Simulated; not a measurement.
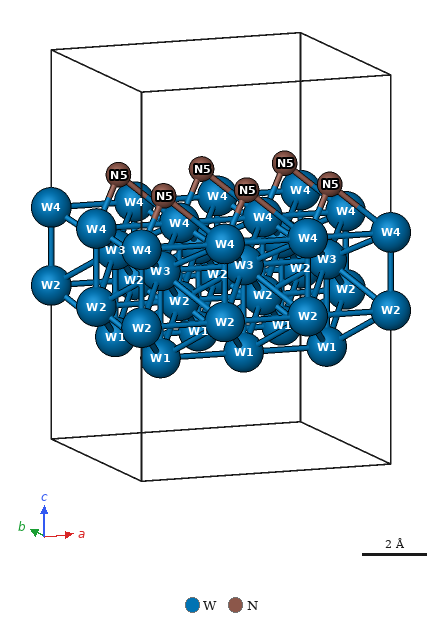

The structure as given in the input (ball-and-stick view of the 3 × 2 repeat of the cell, with the vacuum cut short, seen slightly off an axis; atoms are numbered from 1 in the order of the input). An atom can appear more than once, as a periodic image.

# Geometry relaxation, with input and output: W₄N (part 1 of 2)

The run: geometry relaxation of W₄N (slab, 5 atoms in the cell). Method and program: DFT LDA, scalar-relativistic, plane waves, PAW, PAW set soft_1, no spin polarisation.

The structure derives from an entry of the Crystallography Open Database. The input holds or restrains some coordinates. Forces given for the steps count only the free coordinates. Figures and captions count atoms from 1; the log counts them from 0 in places.

Log
```
Warning: [file] the record states the generating functional pbe (its physics header spells it `PBE`), which answers neither for hamiltonian.xc's functional nor for the lda family's — results may be inconsistent (PPs are generated against a specific XC)
Warning: [file] the record states the generating functional pbe (its physics header spells it `PBE`), which answers neither for hamiltonian.xc's functional nor for the lda family's — results may be inconsistent (PPs are generated against a specific XC)
Engine: dft, x86_64-unknown-linux-gnu
Pseudopotentials: kind: paw
Pseudopotential: W, paw, valence charge 14, recommended cutoff 420 eV (normal), [file]
Pseudopotential: N, paw, valence charge 5, recommended cutoff 420 eV (normal), [file]
Functional definition: SPW92
  exchange = slater_x
  correlation = pw_c
Crystal: 5 atoms, lattice volume = 216.611 Å³
Basis set: ecut = 420 eV, 4249 PW (Γ)
Bands: 37, of which v1, the nominal top of the filled ones, is band 31 counted from 1 (30 counted from 0)
Symmetry: 1 space group operations
Space group: P1 (ITA 1), of the structure as read, at distance tolerance 6.0e-5 Å
k-points: 32 of 63 (time reversal used)
Non-local potential: W, projectors of the file, l = 0: 3, l = 1: 2, l = 2: 2, l = 3: 1
Non-local potential: N, projectors of the file, l = 0: 2, l = 1: 2, l = 2: 1
PAW form: soft (Blöchl's): semilocal exchange-correlation on the pseudo side does not see the compensation charge
PAW frozen core: W, regenerated for the run's functional, and the local potential with it (the file was generated under x = pbe(κ = 0.804, μ = 0.2195149727645171), c = pbe(β = 0.06672455060314922))
PAW frozen core: N, regenerated for the run's functional, and the local potential with it (the file was generated under x = pbe(κ = 0.804, μ = 0.2195149727645171), c = pbe(β = 0.06672455060314922))
PAW one-centre angular grid: W, 590 points (default); XC on 64 Gauss nodes
PAW one-centre angular grid: N, 110 points (default); XC on 64 Gauss nodes
Initial density: superposition of atomic densities (neutral atoms: chi_scale 0, normalization atom)
Initial wavefunctions: pseudopotential atomic-orbital guess
Functional: x = slater, c = lda
SCF iter   1: F=—  HF=-40892.792081 eV  |F-HF|=—  |Δ(HF+E_count)|=         —  Δρ=6.15e-2  dr2=5.22e1  ethr=3.10e-3  p=-0.000 e·Å  D=-1.75e-6 V/Å  ΔV_dip=0.00 eV  dr2_dipole=1.94e1  V_vac-E_F(+/−)=8.06/8.06 eV  ⟨swp⟩=9.3  Hψ=6252  notcnv=0
efield: sawtooth ramp at fractional position 0.8275 (placed from the atoms, in the widest stretch of the axis that holds none; the zero of the levels goes with the place), width 0.0400; the density the first Hamiltonian is built on has a dipole p = -0.000 e·Å; the dipole correction subtracts the counter field D = -1.75e-6 V/Å, which shifts the + side's vacuum level by +0.00 eV against the − side's; the planar-averaged density in the ramp window peaks in size at 1.4e-6 e/Å³
preconditioner: auto → LDOS  [metal: Δε(μ)=0.043 eV  Ē_g=5.573 eV  σ=0.100 eV  W_gap=0.23  n_scr=30 (ndim 8)  ℏωp=13.6 eV  f_vac=0.563  D(μ)=3.21/eV (n_scr^D=16)  β→1.0]
SCF iter   2: F=—  HF=-40899.194098 eV  |F-HF|=—  |Δ(HF+E_count)|=    6.40e0  Δρ=9.39e-2  dr2=2.59e2  ethr=3.10e-3  p=-0.637 e·Å  D=-5.32e-1 V/Å  ΔV_dip=10.33 eV  dr2_dipole=1.50e2  V_vac-E_F(+/−)=8.88/-1.45 eV  ⟨swp⟩=10.1  Hψ=5267  notcnv=0  defer=62  recentre
SCF iter   3: F=—  HF=-40889.703092 eV  |F-HF|=—  |Δ(HF+E_count)|=    9.49e0  Δρ=3.03e-2  dr2=1.59e1  ethr=3.10e-3  p=-0.106 e·Å  D=-8.83e-2 V/Å  ΔV_dip=1.71 eV  dr2_dipole=6.61e0  V_vac-E_F(+/−)=7.90/6.20 eV  ⟨swp⟩=6.6  Hψ=4133  notcnv=0  defer=31
SCF iter   4: F=—  HF=-40888.907001 eV  |F-HF|=—  |Δ(HF+E_count)|=   7.96e-1  Δρ=8.22e-3  dr2=5.13e-1  ethr=3.10e-3  p=-0.053 e·Å  D=-4.47e-2 V/Å  ΔV_dip=0.87 eV  dr2_dipole=1.01e-2  V_vac-E_F(+/−)=7.89/7.01 eV  ⟨swp⟩=3.8  Hψ=2112  notcnv=0  defer=40
SCF iter   5: F=—  HF=-40888.835681 eV  |F-HF|=—  |Δ(HF+E_count)|=   7.13e-2  Δρ=5.28e-3  dr2=3.05e-1  ethr=8.42e-4  p=-0.139 e·Å  D=-1.16e-1 V/Å  ΔV_dip=2.26 eV  dr2_dipole=4.39e-2  V_vac-E_F(+/−)=7.86/5.60 eV  ⟨swp⟩=2.4  Hψ=1707  notcnv=0  defer=38
SCF iter   6: F=—  HF=-40888.823318 eV  |F-HF|=—  |Δ(HF+E_count)|=   1.24e-2  Δρ=2.95e-3  dr2=1.00e-1  ethr=5.01e-4  p=-0.263 e·Å  D=-2.20e-1 V/Å  ΔV_dip=4.26 eV  dr2_dipole=1.33e-2  V_vac-E_F(+/−)=7.71/3.46 eV  ⟨swp⟩=2.2  Hψ=1592  notcnv=0  defer=38
SCF iter   7: F=—  HF=-40888.815477 eV  |F-HF|=—  |Δ(HF+E_count)|=   7.84e-3  Δρ=1.03e-3  dr2=9.58e-3  ethr=1.64e-4  p=-0.234 e·Å  D=-1.95e-1 V/Å  ΔV_dip=3.79 eV  dr2_dipole=8.77e-4  V_vac-E_F(+/−)=7.74/3.96 eV  ⟨swp⟩=1.6  Hψ=1240  notcnv=0  defer=38
SCF iter   8: F=—  HF=-40888.815405 eV  |F-HF|=—  |Δ(HF+E_count)|=   7.15e-5  Δρ=2.50e-4  dr2=2.91e-4  ethr=1.57e-5  p=-0.215 e·Å  D=-1.79e-1 V/Å  ΔV_dip=3.48 eV  dr2_dipole=4.89e-5  V_vac-E_F(+/−)=7.76/4.27 eV  ⟨swp⟩=2.0  Hψ=1590  notcnv=0  defer=38
SCF iter   9: F=—  HF=-40888.815515 eV  |F-HF|=—  |Δ(HF+E_count)|=   1.11e-4  Δρ=7.10e-5  dr2=2.42e-5  ethr=4.78e-7  p=-0.211 e·Å  D=-1.76e-1 V/Å  ΔV_dip=3.42 eV  dr2_dipole=2.80e-6  V_vac-E_F(+/−)=7.76/4.33 eV  ⟨swp⟩=3.2  Hψ=1975  notcnv=0  defer=38
SCF iter  10: F=-40888.815508 eV  HF=-40888.815520 eV  |F-HF|=1.22e-5  |Δ(HF+E_count)|=   4.98e-6  Δρ=2.96e-5  dr2=1.09e-5  ethr=2.56e-8  p=-0.210 e·Å  D=-1.76e-1 V/Å  ΔV_dip=3.41 eV  dr2_dipole=2.94e-6  V_vac-E_F(+/−)=7.76/4.34 eV  ⟨swp⟩=26.9  Hψ=14218  notcnv=0
SCF 1 converged in 10 iterations: F = -40888.815508 eV  dr2 = 1.09e-5
  Residual-converged pass: ⟨swp⟩=1.1  Hψ=1316  notcnv=0  max |occ|·‖R‖ = 7.0e-9 eV (tolerance 1.0e-8 eV)  dr2=1.09e-5  dr2_onsite=3.03e-8  max |Δocc| = 2.0e-10
  greatest PAW one-centre occupation: 0.999 electrons in one spin orbital (limit 2), on the W atom at site 3 (counted from 0), in its partial waves of l = 0
relax step   1: F+E_penalty+E_count = -40888.81550826 eV  Δ(F+E_penalty+E_count) = +0.000e0 eV  max|allowed force component| = 3.766e0 eV/Å  Δτ_max = 0.0000 Å  (10 SCF iters, dr2 threshold 1.56e-5 eV, accepted)
Initial density: handed on by an earlier stage of this run
Initial wavefunctions: those handed on with the density
iter 1 solved again at ethr=1.43e-3 eV; its pass at ethr=3.10e-3 eV (dr2=8.75e-1 eV) is discarded
SCF iter   1: F=—  HF=-40889.327589 eV  |F-HF|=—  |Δ(HF+E_count)|=         —  Δρ=1.61e-2  dr2=9.35e-1  ethr=1.43e-3  p=-0.210 e·Å  D=-1.76e-1 V/Å  ΔV_dip=3.41 eV  dr2_dipole=2.08e-1  V_vac-E_F(+/−)=7.80/4.39 eV  ⟨swp⟩=1.7  Hψ=4142  notcnv=0  defer=39
efield: sawtooth ramp at fractional position 0.8275 (handed on by an earlier solve), width 0.0400; the density the first Hamiltonian is built on has a dipole p = -0.210 e·Å; the dipole correction subtracts the counter field D = -1.76e-1 V/Å, which shifts the + side's vacuum level by +3.41 eV against the − side's; the planar-averaged density in the ramp window peaks in size at 2.2e-6 e/Å³
preconditioner: auto → LDOS  [metal: Δε(μ)=0.013 eV  Ē_g=5.107 eV  σ=0.100 eV  W_gap=0.07  n_scr=30 (ndim 8)  ℏωp=13.6 eV  f_vac=0.578  D(μ)=4.85/eV (n_scr^D=26)  β→1.0]
SCF iter   2: F=—  HF=-40889.257260 eV  |F-HF|=—  |Δ(HF+E_count)|=   7.03e-2  Δρ=6.60e-3  dr2=1.68e-1  ethr=1.43e-3  p=-0.187 e·Å  D=-1.57e-1 V/Å  ΔV_dip=3.04 eV  dr2_dipole=3.63e-2  V_vac-E_F(+/−)=7.36/4.33 eV  ⟨swp⟩=2.6  Hψ=1801  notcnv=0  defer=39
SCF iter   3: F=—  HF=-40889.247236 eV  |F-HF|=—  |Δ(HF+E_count)|=   1.00e-2  Δρ=2.02e-3  dr2=2.00e-2  ethr=2.75e-4  p=-0.192 e·Å  D=-1.61e-1 V/Å  ΔV_dip=3.12 eV  dr2_dipole=3.91e-3  V_vac-E_F(+/−)=7.47/4.35 eV  ⟨swp⟩=2.6  Hψ=1995  notcnv=0  defer=39
SCF iter   4: F=—  HF=-40889.245361 eV  |F-HF|=—  |Δ(HF+E_count)|=   1.88e-3  Δρ=2.81e-4  dr2=7.77e-4  ethr=3.28e-5  p=-0.191 e·Å  D=-1.60e-1 V/Å  ΔV_dip=3.10 eV  dr2_dipole=2.22e-4  V_vac-E_F(+/−)=7.45/4.35 eV  ⟨swp⟩=2.4  Hψ=1647  notcnv=0  defer=39
SCF iter   5: F=—  HF=-40889.245257 eV  |F-HF|=—  |Δ(HF+E_count)|=   1.04e-4  Δρ=1.48e-4  dr2=1.01e-4  ethr=1.27e-6  p=-0.192 e·Å  D=-1.60e-1 V/Å  ΔV_dip=3.11 eV  dr2_dipole=2.00e-5  V_vac-E_F(+/−)=7.45/4.35 eV  ⟨swp⟩=2.7  Hψ=1863  notcnv=0  defer=39
SCF iter   6: F=-40889.245259 eV  HF=-40889.245261 eV  |F-HF|=1.93e-6  |Δ(HF+E_count)|=   4.09e-6  Δρ=3.62e-5  dr2=3.76e-6  ethr=1.64e-7  p=-0.192 e·Å  D=-1.60e-1 V/Å  ΔV_dip=3.11 eV  dr2_dipole=1.34e-7  V_vac-E_F(+/−)=7.45/4.35 eV  ⟨swp⟩=20.8  Hψ=13007  notcnv=0
SCF 2 converged in 6 iterations: F = -40889.245259 eV  dr2 = 3.76e-6
relax step   2: F+E_penalty+E_count = -40889.24525868 eV  Δ(F+E_penalty+E_count) = -4.298e-1 eV  max|allowed force component| = 9.040e-1 eV/Å  Δτ_max = 0.1706 Å  (6 SCF iters, dr2 threshold 1.00e-4 eV, accepted)
SCF iter   1: F=—  HF=-40889.265861 eV  |F-HF|=—  |Δ(HF+E_count)|=         —  Δρ=3.98e-3  dr2=4.18e-2  ethr=1.04e-3  p=-0.192 e·Å  D=-1.60e-1 V/Å  ΔV_dip=3.11 eV  dr2_dipole=6.57e-3  V_vac-E_F(+/−)=7.46/4.36 eV  ⟨swp⟩=2.4  Hψ=2258  notcnv=0  defer=40
efield: sawtooth ramp at fractional position 0.8275 (handed on by an earlier solve), width 0.0400; the density the first Hamiltonian is built on has a dipole p = -0.192 e·Å; the dipole correction subtracts the counter field D = -1.60e-1 V/Å, which shifts the + side's vacuum level by +3.11 eV against the − side's; the planar-averaged density in the ramp window peaks in size at 2.1e-6 e/Å³
preconditioner: auto → LDOS  [metal: Δε(μ)=0.011 eV  Ē_g=5.118 eV  σ=0.100 eV  W_gap=0.06  n_scr=30 (ndim 8)  ℏωp=13.6 eV  f_vac=0.581  D(μ)=4.85/eV (n_scr^D=26)  β→1.0]
SCF iter   2: F=—  HF=-40889.260928 eV  |F-HF|=—  |Δ(HF+E_count)|=   4.93e-3  Δρ=1.41e-3  dr2=3.38e-3  ethr=6.85e-5  p=-0.183 e·Å  D=-1.53e-1 V/Å  ΔV_dip=2.96 eV  dr2_dipole=1.32e-4  V_vac-E_F(+/−)=7.31/4.35 eV  ⟨swp⟩=2.2  Hψ=1912  notcnv=0  defer=40
SCF iter   3: F=—  HF=-40889.260629 eV  |F-HF|=—  |Δ(HF+E_count)|=   2.99e-4  Δρ=3.62e-4  dr2=5.01e-4  ethr=5.54e-6  p=-0.185 e·Å  D=-1.55e-1 V/Å  ΔV_dip=3.00 eV  dr2_dipole=5.75e-5  V_vac-E_F(+/−)=7.35/4.35 eV  ⟨swp⟩=3.0  Hψ=2363  notcnv=0  defer=40
SCF iter   4: F=—  HF=-40889.260570 eV  |F-HF|=—  |Δ(HF+E_count)|=   5.91e-5  Δρ=1.16e-4  dr2=4.94e-5  ethr=8.37e-8  p=-0.185 e·Å  D=-1.54e-1 V/Å  ΔV_dip=2.99 eV  dr2_dipole=4.69e-6  V_vac-E_F(+/−)=7.34/4.35 eV  ⟨swp⟩=19.8  Hψ=13670  notcnv=0
SCF iter   5: F=-40889.260570 eV  HF=-40889.260568 eV  |F-HF|=1.44e-6  |Δ(HF+E_count)|=   1.50e-6  Δρ=2.91e-5  dr2=2.67e-6  ethr=8.09e-8  p=-0.184 e·Å  D=-1.54e-1 V/Å  ΔV_dip=2.99 eV  dr2_dipole=2.91e-7  V_vac-E_F(+/−)=7.34/4.35 eV  ⟨swp⟩=15.5  Hψ=11787  notcnv=0
SCF 3 converged in 5 iterations: F = -40889.260570 eV  dr2 = 2.67e-6
  Residual-converged pass: ⟨swp⟩=1.0  Hψ=1312  notcnv=0  max |occ|·‖R‖ = 7.1e-9 eV (tolerance 1.0e-8 eV)  dr2=2.67e-6  dr2_onsite=4.17e-8  max |Δocc| = 2.5e-10
relax step   3: F+E_penalty+E_count = -40889.26056974 eV  Δ(F+E_penalty+E_count) = -1.531e-2 eV  max|allowed force component| = 2.416e-1 eV/Å  Δτ_max = 0.0444 Å  (5 SCF iters, dr2 threshold 5.11e-5 eV, accepted)
SCF iter   1: F=—  HF=-40889.261749 eV  |F-HF|=—  |Δ(HF+E_count)|=         —  Δρ=7.78e-4  dr2=1.43e-3  ethr=2.78e-5  p=-0.184 e·Å  D=-1.54e-1 V/Å  ΔV_dip=2.99 eV  dr2_dipole=2.12e-4  V_vac-E_F(+/−)=7.34/4.34 eV  ⟨swp⟩=2.0  Hψ=2077  notcnv=0
efield: sawtooth ramp at fractional position 0.8275 (handed on by an earlier solve), width 0.0400; the density the first Hamiltonian is built on has a dipole p = -0.184 e·Å; the dipole correction subtracts the counter field D = -1.54e-1 V/Å, which shifts the + side's vacuum level by +2.99 eV against the − side's; the planar-averaged density in the ramp window peaks in size at 2.3e-6 e/Å³
preconditioner: auto → LDOS  [metal: Δε(μ)=0.013 eV  Ē_g=5.093 eV  σ=0.100 eV  W_gap=0.08  n_scr=30 (ndim 8)  ℏωp=13.6 eV  f_vac=0.581  D(μ)=4.94/eV (n_scr^D=26)  β→1.0]
SCF iter   2: F=—  HF=-40889.261627 eV  |F-HF|=—  |Δ(HF+E_count)|=   1.22e-4  Δρ=2.76e-4  dr2=1.25e-4  ethr=2.34e-6  p=-0.186 e·Å  D=-1.55e-1 V/Å  ΔV_dip=3.02 eV  dr2_dipole=4.32e-6  V_vac-E_F(+/−)=7.36/4.35 eV  ⟨swp⟩=2.3  Hψ=1906  notcnv=0
SCF iter   3: F=—  HF=-40889.261643 eV  |F-HF|=—  |Δ(HF+E_count)|=   1.61e-5  Δρ=6.94e-5  dr2=1.63e-5  ethr=2.05e-7  p=-0.186 e·Å  D=-1.55e-1 V/Å  ΔV_dip=3.01 eV  dr2_dipole=1.12e-6  V_vac-E_F(+/−)=7.36/4.35 eV  ⟨swp⟩=3.0  Hψ=2385  notcnv=0
SCF iter   4: F=-40889.261642 eV  HF=-40889.261642 eV  |F-HF|=7.87e-7  |Δ(HF+E_count)|=   6.29e-7  Δρ=2.14e-5  dr2=1.70e-6  ethr=5.98e-9  p=-0.186 e·Å  D=-1.55e-1 V/Å  ΔV_dip=3.01 eV  dr2_dipole=1.40e-7  V_vac-E_F(+/−)=7.36/4.35 eV  ⟨swp⟩=18.1  Hψ=11883  notcnv=0
SCF 4 converged in 4 iterations: F = -40889.261642 eV  dr2 = 1.70e-6
relax step   4: F+E_penalty+E_count = -40889.26164151 eV  Δ(F+E_penalty+E_count) = -1.072e-3 eV  max|allowed force component| = 7.100e-4 eV/Å  Δτ_max = 0.0089 Å  (4 SCF iters, dr2 threshold 3.65e-6 eV, accepted)
iter 1 solved again at ethr=2.79e-9 eV; its pass at ethr=3.10e-3 eV (dr2=1.70e-6 eV) is discarded
SCF iter   1: F=—  HF=-40889.261642 eV  |F-HF|=—  |Δ(HF+E_count)|=         —  Δρ=2.14e-5  dr2=1.70e-6  ethr=2.79e-9  p=-0.186 e·Å  D=-1.55e-1 V/Å  ΔV_dip=3.01 eV  dr2_dipole=1.40e-7  V_vac-E_F(+/−)=7.36/4.35 eV  ⟨swp⟩=1.0  Hψ=3136  notcnv=0
efield: sawtooth ramp at fractional position 0.8275 (handed on by an earlier solve), width 0.0400; the density the first Hamiltonian is built on has a dipole p = -0.186 e·Å; the dipole correction subtracts the counter field D = -1.55e-1 V/Å, which shifts the + side's vacuum level by +3.01 eV against the − side's; the planar-averaged density in the ramp window peaks in size at 2.3e-6 e/Å³
preconditioner: auto → LDOS  [metal: Δε(μ)=0.014 eV  Ē_g=5.095 eV  σ=0.100 eV  W_gap=0.08  n_scr=30 (ndim 8)  ℏωp=13.6 eV  f_vac=0.581  D(μ)=4.93/eV (n_scr^D=26)  β→1.0]
SCF iter   2: F=—  HF=-40889.261643 eV  |F-HF|=—  |Δ(HF+E_count)|=   3.41e-7  Δρ=1.05e-5  dr2=2.40e-7  ethr=2.79e-9  p=-0.186 e·Å  D=-1.55e-1 V/Å  ΔV_dip=3.01 eV  dr2_dipole=1.79e-9  V_vac-E_F(+/−)=7.36/4.35 eV  ⟨swp⟩=2.0  Hψ=1613  notcnv=0
SCF iter   3: F=-40889.261643 eV  HF=-40889.261643 eV  |F-HF|=1.88e-8  |Δ(HF+E_count)|=   1.98e-7  Δρ=3.54e-6  dr2=5.18e-8  ethr=1.64e-10  p=-0.186 e·Å  D=-1.55e-1 V/Å  ΔV_dip=3.01 eV  dr2_dipole=5.08e-10  V_vac-E_F(+/−)=7.36/4.35 eV  ⟨swp⟩=12.4  Hψ=9806  notcnv=0
SCF 5 converged in 3 iterations: F = -40889.261643 eV  dr2 = 5.18e-8
relax step   5: F+E_penalty+E_count = -40889.26164286 eV  Δ(F+E_penalty+E_count) = -1.344e-6 eV  max|allowed force component| = 2.185e-3 eV/Å  Δτ_max = 0.0000 Å  (3 SCF iters, accepted)
```

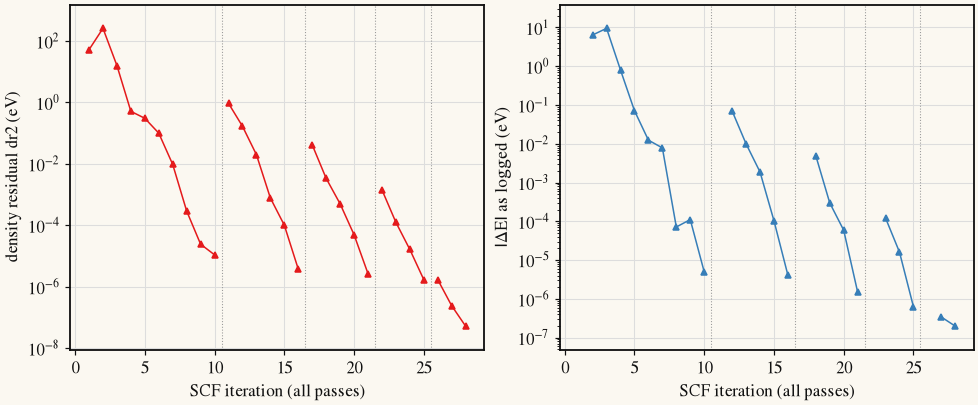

Convergence of the self-consistent field: density residual dr2 and size of the energy change against the SCF iteration. The dotted lines part the SCF passes of the relaxation: geometry steps, rejected trials and re-solves on a re-selected basis. The 5 passes take 3 to 10 iterations each, 28 in all.

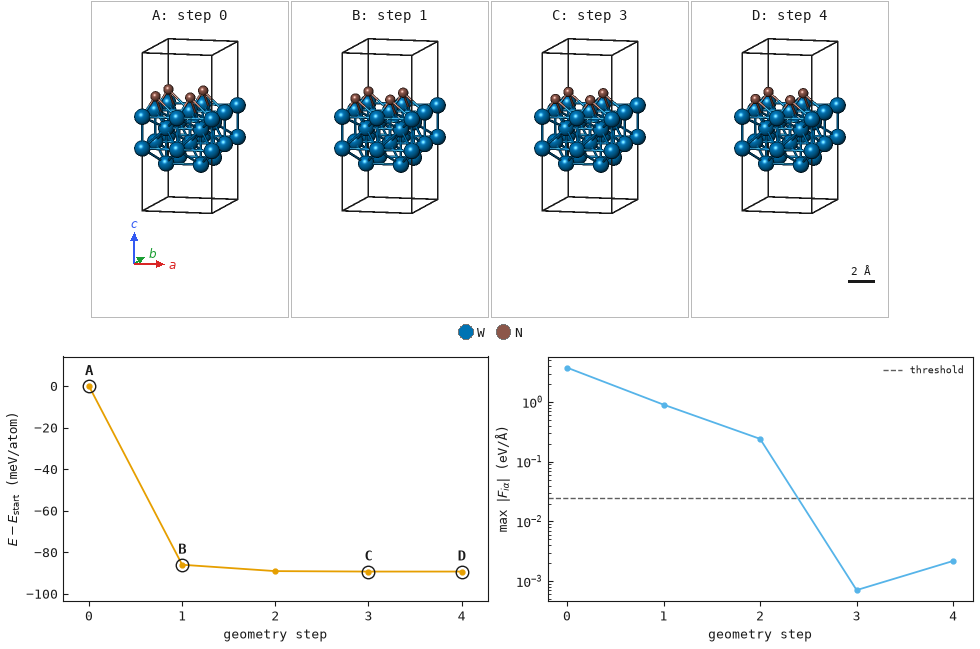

Frames of the restrained relaxation (ball-and-stick view of the 2 × 2 repeat of the cell, with the vacuum cut short, seen slightly off an axis) above the curves, on which the letters mark them (the first geometry is step 0 here and step 1 in the log).

The LDA relaxation behind this (5 atoms in its input) took 86 s on 2 threads of Intel Xeon Platinum 8259CL (Skylake/Cascade Lake), with a peak memory of 0.58 GiB. Launch command: `dft run input.yaml --threads 2 --pin off --max-ram 6144MiB --backend cpu --events-out ev --progress --plain --runs-dir out`. The host was shared, so the time is rough. The program was a development build.
